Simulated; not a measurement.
# ε₂ of GaSe by PBEsol, LDA and r²SCAN

GaSe (space group P6₃/mmc, No. 194); a = 3.742 Å and c = 15.919 Å. The same cell was run with PBEsol, LDA and r²SCAN on 9 × 9 × 2 k-points with the bands interpolated in between, for independent particles. The plot shows ε₂ for a field across the optic axis.

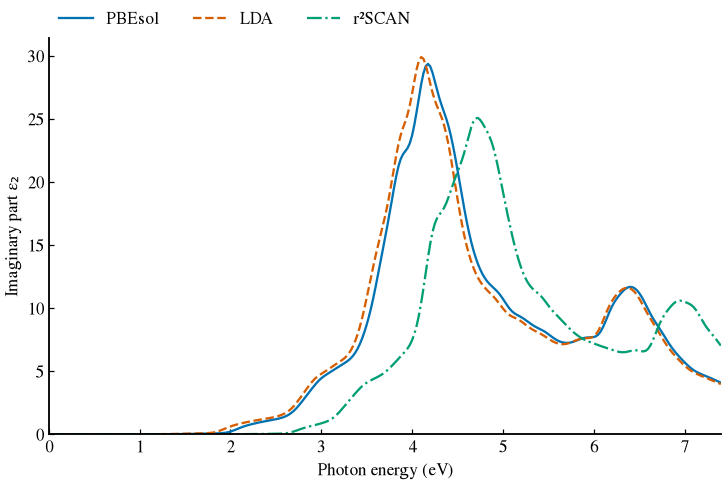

| functional | smallest vertical gap (eV) | ε∞, field across the optic axis | one peak of ε₂ (eV) |
| --- | --- | --- | --- |
| PBEsol | 1.11 | 9.28 | 4.2 |
| LDA | 0.98 | 9.48 | 4.1 |
| r²SCAN | 1.74 | 7.87 | 4.7 |

r²SCAN opens the widest vertical gap, 1.74 eV, 0.76 eV more than LDA, and has the lowest ε∞. Excitons are missing, so measured absorption is stronger near its onset. Local fields are left out. All of these functionals as a rule give too small a gap.

Values given without a source come from calculations.

Measured cost of the runs behind these results (SCF, optical response and bands, GaSe, 8 atoms, k-mesh 7×7×2, dense mesh 9×9×2), all on 8 threads of Intel Xeon at 2.70GHz, shared host:

| level | cutoff | wall time |
| --- | --- | --- |
| PBEsol | 420 eV | 87 s |
| LDA | 420 eV | 72 s |
| r2SCAN | 500 eV | 92 s |
